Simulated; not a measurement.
## A series of single points on LiBi

System: LiBi (P4/mmm, 2 atoms in the cell).
Method: DFT PBE, scalar-relativistic, plane waves, PAW, no spin polarisation.

The 5 runs differ only in the geometry, by a strain of the cell at fixed fractional positions. Against run 3, the strain is εzz = η. The structure derives from a Materials Project entry.

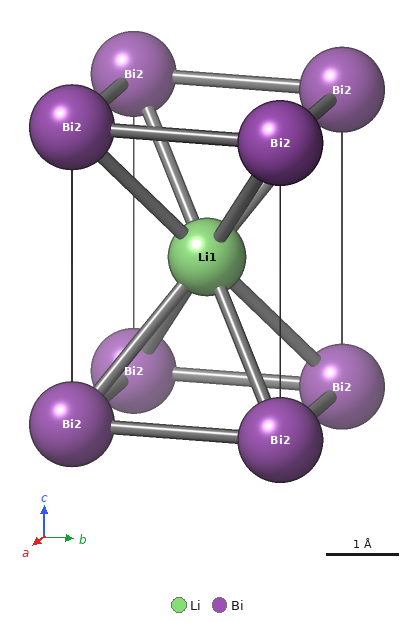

Figure 1. The structure of run 3 (ball-and-stick view of the cell of the calculation, seen slightly off an axis; atoms are numbered from 1 in the order of the input).

## Input of run 3
```yaml
crystal:
  lattice:
    - [3.0549428276, 0.0, 0.0]
    - [0.0, 3.0549428276, 0.0]
    - [0.0, 0.0, 4.31978816]
  atoms:
    - { symbol: Li, position: [0.5, 0.5, 0.5] }
    - { symbol: Bi, position: [0.0, 0.0, 0.0] }
basis:
  ecutwfc: 420
kpoints:
  mp_grid: { grid: [14, 14, 12] }
hamiltonian:
  xc: pbe
scf:
  occupations: { method: gaussian, width: 0.15 }
output:
  forces: true
  stress: true
  eigenvalues: true
```

Lattice vectors (Å) and fractional positions of run 3:
```
   3.054943    0.000000    0.000000
   0.000000    3.054943    0.000000
   0.000000    0.000000    4.319788
Li  0.500000  0.500000  0.500000
Bi  0.000000  0.000000  0.000000
```

Run 2 differs from it as follows:
```diff
-    - [0.0, 0.0, 4.31978816]
+    - [0.0, 0.0, 4.1469966336]
```

## Results, with one run withheld

| run | strain parameter η (%) | free energy per atom, from the lowest run given (meV) | pressure (GPa) |
| --- | --- | --- | --- |
| 1 | −8.0000 | 83.55 | 17.74 |
| 2 | −4.0000 | ? | ? |
| 3 | 0.0000 | 8.89 | 12.15 |
| 4 | 4.0000 | 0.00 | 10.22 |
| 5 | 8.0000 | 6.72 | 8.67 |

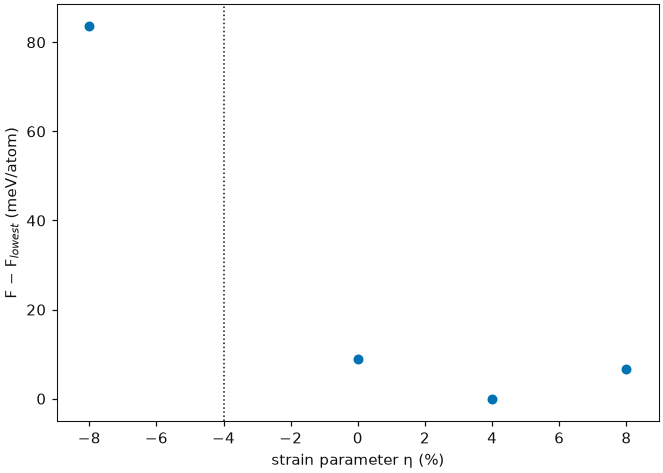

Figure 2. Free energy per atom of the runs given; the dotted line marks run 2.

Fit the runs given and predict run 2.

A quadratic polynomial in the coordinate, fitted to the 4 runs given, misses them by at most 0.73 meV per atom. With x = η − 1.0000, it reads F = 5.2183 − 3.6607 x + 0.55919 x² (meV per atom). At run 2 it gives 37.50 meV per atom, and the run itself gives 35.79. The fit has its minimum at η = 4.2732 %. So low a polynomial doesn't follow these energies more closely.

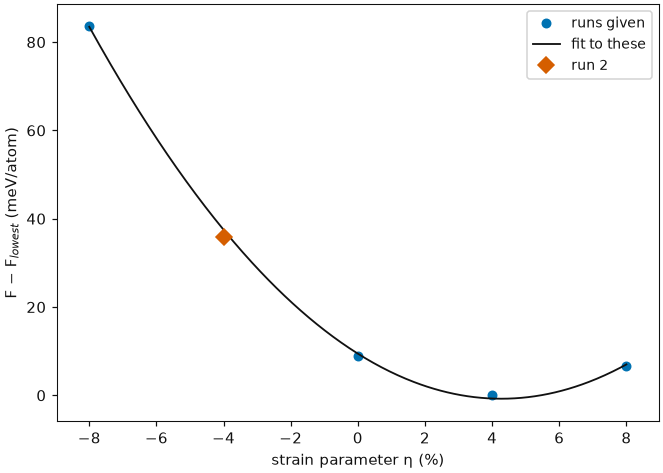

Figure 3. The fit and the withheld run.

## Output, shortened to warnings, some set-up lines, iterations and results (run 2)
```
Basis set: ecut = 420 eV, 757 PW (Γ), exchange–correlation on 48×48×60 points (8 copies of the dense FFT grid, shifted against one another)
Symmetry: 16 space group operations
k-points: 252 of 2352
Initial density: superposition of atomic densities (neutral atoms: chi_scale 0, normalization atom), corrected by the library's trained network
[...]
SCF iter   1: F=—  HF=-12601.616689 eV  |F-HF|=—  |Δ(HF+E_count)|=         —  Δρ=3.73e-3  dr2=1.04e-2  ethr=1.77e-3  ⟨swp⟩=5.0  Hψ=15909  notcnv=0
SCF iter   2: F=—  HF=-12601.613936 eV  |F-HF|=—  |Δ(HF+E_count)|=   2.75e-3  Δρ=2.38e-3  dr2=4.53e-3  ethr=5.77e-5  ⟨swp⟩=1.0  Hψ=5320  notcnv=0
SCF iter   3: F=—  HF=-12601.612454 eV  |F-HF|=—  |Δ(HF+E_count)|=   1.48e-3  Δρ=1.03e-3  dr2=3.97e-4  ethr=2.52e-5  ⟨swp⟩=2.2  Hψ=4221  notcnv=0
SCF iter   4: F=—  HF=-12601.612265 eV  |F-HF|=—  |Δ(HF+E_count)|=   1.89e-4  Δρ=2.61e-4  dr2=2.05e-5  ethr=2.20e-6  ⟨swp⟩=2.0  Hψ=5057  notcnv=0
SCF iter   5: F=—  HF=-12601.612246 eV  |F-HF|=—  |Δ(HF+E_count)|=   1.83e-5  Δρ=1.00e-4  dr2=3.90e-6  ethr=1.14e-7  ⟨swp⟩=2.0  Hψ=5249  notcnv=0
SCF iter   6: F=—  HF=-12601.612244 eV  |F-HF|=—  |Δ(HF+E_count)|=   2.01e-6  Δρ=2.29e-5  dr2=1.85e-7  ethr=2.16e-8  ⟨swp⟩=2.0  Hψ=5176  notcnv=0
SCF iter   7: F=-12601.612244 eV  HF=-12601.612244 eV  |F-HF|=4.81e-9  |Δ(HF+E_count)|=   9.53e-8  Δρ=3.44e-6  dr2=4.34e-9  ethr=5.56e-10  ⟨swp⟩=6.1  Hψ=13878  notcnv=0
SCF 1 converged in 7 iterations: F = -12601.612244 eV  dr2 = 4.34e-9
SCF converged after 7 iterations
Free energy (F): -12601.612244 eV
Harris-Foulkes:  -12601.612244 eV  (|F-HF|=4.81e-9)
Internal energy: -12601.606396 eV  (E = F + TS)
E sigma→0 (E₀):  -12601.609320 eV
Entropy (-TS):   -0.005848 eV (-2.924 meV/atom)
Fermi energy:    11.202417 eV
--- Per-component energies (eV) ---
  E_band       = -155.970196
  E_kinetic    = 329.460014
  E_local      = -1589.712717  (includes V_loc(G=0)·N_el)
  E_nonlocal   = 525.800371
  E_hartree    = 518.994894
  E_xc         = -164.253762
  E_vxc        = -161.206956  (∫ρ·V_xc dr)
  E_paw        = -10684.127608  (= ΣΔE_a)
  E_vpaw       = -298.303077  (= ΣTr[D̂ρ^β])
  E_aug_tail   = -0.000429  (compensation charges beyond the density's cutoff)
  E_ewald      = -1537.767160
  E_smearing   = -0.005848  (= −TS)
  E_closure    = -0.000000  (closes the sum)
  Σ components = -12601.612244   (vs F -12601.612244, Δ=0.00e0)
--- Forces (eV/Å), atoms counted from 1 ---
  atom   1  Li     0.00000000     0.00000000     0.00000000
  atom   2  Bi     0.00000000     0.00000000     0.00000000
  max |Σ_I F_I| component: 6.32e-30 eV/Å
--- Stress (GPa, compression-positive) ---
       18.330160       0.000000       0.000000
        0.000000      18.330160       0.000000
        0.000000       0.000000       7.258840
  P = ⅓ Tr σ = 14.6397 GPa (146.397 kbar)
```

Notes: Spin–orbit coupling is left out, which matters for Bi.

Cost: 5 timed runs behind this (PBE single point; inputs of 2 atoms) took 7.2 to 7.8 s of wall time each (median 7.5 s), on one thread (processor not recorded). The program was a development build.
